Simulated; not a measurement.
# Single-point calculation, with input and output: GeH4

System: GeH4.
Method: RKS PBE-D4/def2-TZVPPD.

The input adds 3 ghost centres (basis functions without nuclei or electrons, not drawn) at the places of a partner molecule, so the energy is that in the basis of the pair. The geometry: rigid move from PBE0-D4/def2-TZVP.

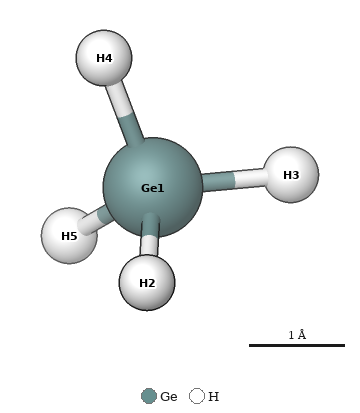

**Figure 1.** The structure as given in the input (ball-and-stick view, seen at a tilt; atoms are numbered from 1 in the order of the input). Sticks mark near contacts. Bond lengths as drawn: Ge–H 1.53 to 1.54 Å.

Summary

| quantity | value |
| --- | --- |
| outcome | converged |
| total energy | −56574.1139 eV |
| mean-field energy | −56574.0709 eV |
| dispersion energy | −0.0430 eV |
| SCF solution under orbital rotations | stable |
| hardware | 4 threads of Arm Neoverse V1, 23 GiB of memory available, shared host |
| wall time | 1.2 s (CPU time 4.2 s) |
| peak memory | 0.47 GiB |

Input file
```yaml
crystal:
  periodic: [false, false, false]
  atoms:
    - {symbol: Ge, position_ang: [0.161304, 0.023695, -1.514995]}
    - {symbol: H, position_ang: [0.686288, 0.134785, -2.956043]}
    - {symbol: H, position_ang: [-1.198338, 0.725120, -1.414931]}
    - {symbol: H, position_ang: [1.161801, 0.693481, -0.563810]}
    - {symbol: H, position_ang: [0.011347, -1.457540, -1.145831]}
basis:
  gaussian:
    orbitals: "def2-TZVPPD.json"
    ghost_atoms:
      - {symbol: Te, position_ang: [-0.976216, -0.248548, 2.082070]}
      - {symbol: H, position_ang: [0.471208, -1.052162, 2.085079]}
      - {symbol: H, position_ang: [-0.181979, 1.200944, 2.177872]}
hamiltonian: {xc: pbe, dispersion: d4}
```

Command:
```bash
dft run in.yaml --threads 4 --pin off --events-out ev --progress --plain --max-ram 9574MiB
```

Output
```
Functional definition: PBE
  name "PBE"
  cite "Perdew, Burke & Ernzerhof, Phys. Rev. Lett. 77, 3865 (1996) doi:10.1103/PhysRevLett.77.3865"
  parent pbe
  parameter kappa = 0.804
  parameter beta = 0.06672455060314922
  exchange = pbe_x(kappa = kappa, mu = beta*pi^2/3)
  correlation = pbe_c(beta = beta)
1043 factors; their error is unknown
mean field evaluation 1: about -56573.2112 eV, gradient 2.5e1 eV
mean field evaluation 2: about -56573.5964 eV, gradient 2.8e1 eV
mean field evaluation 4: about -56574.0768 eV, gradient 5.9e-1 eV
mean field evaluation 8: about -56574.0709 eV, gradient 1.5e-3 eV
mean field -56574.07087197 eV, -2079.0587572623 hartree, gradient 8.9e-5 eV, S^2 0.000000; 0 other end points of the search recorded, 0 dependent functions left out
reference -56574.07091634 eV, -2079.0587588928 hartree; 18, 18 occupied and 197, 197 virtual orbitals, 1043 factors
Total energy: -56574.11390054 eV, -2079.0603385331 hartree
```
